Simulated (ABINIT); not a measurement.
# LiBH4 (F-43m): RPA correlation energy against the basis, part 2 of 2

Aim: the RPA correlation energy of LiBH4 (F-43m) as bands and response cutoff rise.

ABINIT 10.8.3.22 (patched build); PBEsol and many-body steps on it, plane waves.

So far. Step 2 (Empty states on the mesh, 4×4×4 mesh, 286 bands): On this mesh the gap is 5.992 eV. Step 3 (RPA energy: 4×4×4 mesh, 46 bands, screening to 65.3 eV): Local fields lower ε∞ by 11 %. On a Γ-centred mesh this coarse the value itself is usually too large, while a short band sum pulls it down.

### Step 5. RPA energy: 4×4×4 mesh, 170 bands, screening to 163.3 eV

Level of this step: RPA screening on PBEsol, plane waves, norm-conserving pseudopotentials (ABINIT).

The input, run.abi:

```
acell 3*1.0 Angstrom
rprim 
  0.000000000000 2.855319000000 2.855319000000
  2.855319000000 0.000000000000 2.855319000000
  2.855319000000 2.855319000000 -0.000000000000
ntypat 3
znucl 3 5 1
natom 6
typat 1 2 3 3 3 3
xred 
  0.000000000000 0.000000000000 0.000000000000
  0.500000000000 0.500000000000 0.500000000000
  0.376786667500 0.376786667500 0.376786667500
  0.869639997500 0.376786667500 0.376786667500
  0.376786667500 0.376786667500 0.869639997500
  0.376786667500 0.869639997500 0.376786667500
pp_dirpath "pseudos"
pseudos "Li.upf, B.upf, H.upf"
ecut 34
ngkpt 4 4 4
nshiftk 1
shiftk 0 0 0
kptopt 1
chksymbreak 0
istwfk *1
occopt 1
irdwfk 1
optdriver 3
nband 170
ecuteps 6
inclvkb 2
awtr 1
symchi 1
gwcalctyp 1
nfreqre 0
nfreqim 8
gwrpacorr 1
indata_prefix "in"
outdata_prefix "out"
tmpdata_prefix "tmp"
```

Launch:

```console
abinit run.abi > log
```

Numbers of over 12 decimals in the logs are rounded to 6 here.

The log of the run:

```text
.Version 10.8.3.22 of ABINIT. v10.8.2 released Aug 2026.

 Symmetries : space group F-4 3 m (#216); Bravais cF (face-center cubic)
[... echo of the input left out ...]
== DATASET  1 ==================================================================
-   mpi_nproc: 1, omp_nthreads: -1 (-1 if OMP is not activated)

--- !DatasetInfo
iteration_state: {dtset: 1, }
dimensions: {natom: 6, nkpt: 8, mband: 170, nsppol: 1, nspinor: 1, nspden: 1, mpw: 2996, }
cutoff_energies: {ecut:  34.0, pawecutdg:  -1.0, }
[...]
[... chi0 elements left out ...]
  [... further frequencies ...]

 For q-point:  0.000010 0.000020 0.000030
  dielectric constant =   2.8996
  dielectric constant without local fields =   3.2704

  Average fulfillment of the sum rule on Im[epsilon] for q-point    1 :     92.67  [%]
[... wings left out ...]
  q-point number  2        q = ( 0.250000, 0.000000, 0.000000) [r.l.u.]
--------------------------------------------------------------------------------
[... chi0 elements left out ...]
  [... further frequencies ...]

  Average fulfillment of the sum rule on Im[epsilon] for q-point    2 :     96.17  [%]

 [... 6 further q-points ...]
```

It took 2.6 min on 1 MPI rank of Arm Neoverse V1, shared host; peak memory 0.7 GiB.

Numbers from this step:

```
ε∞ with local fields, on this mesh, along the program's q direction : 2.900
the same without local fields                                       : 3.270
plasma frequency                                                    : 17.21 eV
plane waves in the screening matrix                                 : 229
RPA correlation energy                                              : -9.972 eV
```

### Step 6. RPA energy: 4×4×4 mesh, 260 bands, screening to 215 eV

Changes to run.abi since step 5:

```diff
@@ -28,4 +28,4 @@
 optdriver 3
-nband 170
-ecuteps 6
+nband 260
+ecuteps 7.9
 inclvkb 2
```

Launch:

```console
abinit run.abi > log
```

The log of the run:

```text
.Version 10.8.3.22 of ABINIT. v10.8.2 released Aug 2026.

 Symmetries : space group F-4 3 m (#216); Bravais cF (face-center cubic)
[... echo of the input left out ...]
== DATASET  1 ==================================================================
-   mpi_nproc: 1, omp_nthreads: -1 (-1 if OMP is not activated)

--- !DatasetInfo
iteration_state: {dtset: 1, }
dimensions: {natom: 6, nkpt: 8, mband: 260, nsppol: 1, nspinor: 1, nspden: 1, mpw: 2996, }
cutoff_energies: {ecut:  34.0, pawecutdg:  -1.0, }
[...]
[... chi0 elements left out ...]
  [... further frequencies ...]

 For q-point:  0.000010 0.000020 0.000030
  dielectric constant =   2.8993
  dielectric constant without local fields =   3.2705

  Average fulfillment of the sum rule on Im[epsilon] for q-point    1 :     96.43  [%]
[... wings left out ...]
  q-point number  2        q = ( 0.250000, 0.000000, 0.000000) [r.l.u.]
--------------------------------------------------------------------------------
[... chi0 elements left out ...]
  [... further frequencies ...]

  Average fulfillment of the sum rule on Im[epsilon] for q-point    2 :     98.64  [%]

 [... 6 further q-points ...]
```

It took 6.8 min on 1 MPI rank; peak memory 1 GiB.

Numbers from this step:

```yaml
eps_infinity_with_local_fields_on_this_mesh_along_the_program_s_q_direction: 2.899
the_same_without_local_fields: 3.271
plasma_frequency: 17.21 eV
plane_waves_in_the_screening_matrix: 331
rpa_correlation_energy: -10.64 eV
```

### Step 7. RPA energy: 4×4×4 mesh, 95 bands, screening to 136.1 eV, 14 frequencies

Changes to run.abi since step 6:

```diff
@@ -28,4 +28,4 @@
 optdriver 3
-nband 260
-ecuteps 7.9
+nband 95
+ecuteps 5
 inclvkb 2
@@ -35,3 +35,3 @@
 nfreqre 0
-nfreqim 8
+nfreqim 14
 gwrpacorr 1
```

Launch:

```console
abinit run.abi > log
```

The log of the run:

```text
.Version 10.8.3.22 of ABINIT. v10.8.2 released Aug 2026.

 Symmetries : space group F-4 3 m (#216); Bravais cF (face-center cubic)
[... echo of the input left out ...]
== DATASET  1 ==================================================================
-   mpi_nproc: 1, omp_nthreads: -1 (-1 if OMP is not activated)

--- !DatasetInfo
iteration_state: {dtset: 1, }
dimensions: {natom: 6, nkpt: 8, mband: 95, nsppol: 1, nspinor: 1, nspden: 1, mpw: 2996, }
cutoff_energies: {ecut:  34.0, pawecutdg:  -1.0, }
[...]
[... chi0 elements left out ...]
  [... further frequencies ...]

 For q-point:  0.000010 0.000020 0.000030
  dielectric constant =   2.8990
  dielectric constant without local fields =   3.2698

  Average fulfillment of the sum rule on Im[epsilon] for q-point    1 :     84.29  [%]
[... wings left out ...]
  q-point number  2        q = ( 0.250000, 0.000000, 0.000000) [r.l.u.]
--------------------------------------------------------------------------------
[... chi0 elements left out ...]
  [... further frequencies ...]

  Average fulfillment of the sum rule on Im[epsilon] for q-point    2 :     91.14  [%]

 [... 6 further q-points ...]
```

The job ended after 76 s (1 MPI rank; peak memory 0.34 GiB).

Numbers from this step:

```yaml
eps_infinity_with_local_fields_on_this_mesh_along_the_program_s_q_direction: 2.899
the_same_without_local_fields: 3.270
plasma_frequency: 17.21 eV
plane_waves_in_the_screening_matrix: 169
rpa_correlation_energy: -9.047 eV
```

### Step 8. The rungs together

Times are wall times on 1 MPI rank of Arm Neoverse V1, shared host, good to a factor of about two.

```tsv
bands	cutoff (eV)	plane waves	frequencies	E_c (eV/atom)	time
46	65.3	59	8	-1.126	12 s
95	108.8	113	8	-1.439	37 s
170	163.3	229	8	-1.662	2.6 min
260	215	331	8	-1.774	6.8 min
95	136.1	169	14	-1.508	76 s
```

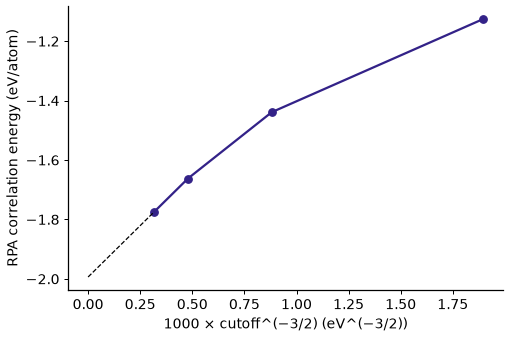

Correlation energy against the cutoff to the power −3/2; dashed, the line to the limit.

### Step 9. What came out

| Property | Result |
| --- | --- |
| 4×4×4 mesh, 46 bands, screening to 65.3 eV | -1.126 eV/atom |
| 4×4×4 mesh, 95 bands, screening to 108.8 eV | -1.439 eV/atom |
| 4×4×4 mesh, 170 bands, screening to 163.3 eV | -1.662 eV/atom |
| 4×4×4 mesh, 260 bands, screening to 215 eV | -1.774 eV/atom |
| limit by the two highest rungs | -1.99 eV/atom |

**Reading.** Rows off the diagonal of bands and cutoff are checks and stay out of the ladder. The energy is still falling: −0.112 eV/atom over the last rung. A line in cutoff^(−3/2) puts the limit near -1.99 eV/atom, 12 % beyond the top rung; the pair below gives -1.93, so the estimate is rough. The value holds the valence electrons of these pseudopotentials alone, on one mesh; differences between structures converge far faster than the total.

[Paths, hosts, dates, memory and timing lines, banners, echoed tables and standing remarks are left out of the program output.]

[Logs are printed without paths, hosts, clocks, repeated set-up lines and the standing remarks that a program may print on its own settings, such as how far it seeks lower states.]

[Runs of the session that timed out or met a known fault of the program may be left out.]

[Hosts, paths, dates, database ids (printed as entryN), source tags and the programs' standing remarks are cut or masked in the printed files.]

[G0W0 gaps are taken among the corrected bands and points alone; a level outside them can change the order at an edge.]

[Where the unnamed code stands beside ABINIT at settings called matched, ABINIT's density can come from a denser mesh and the files from another edition; pairs whose starting gaps differed by over 0.03 eV were left out, so agreement reads better than it is.]
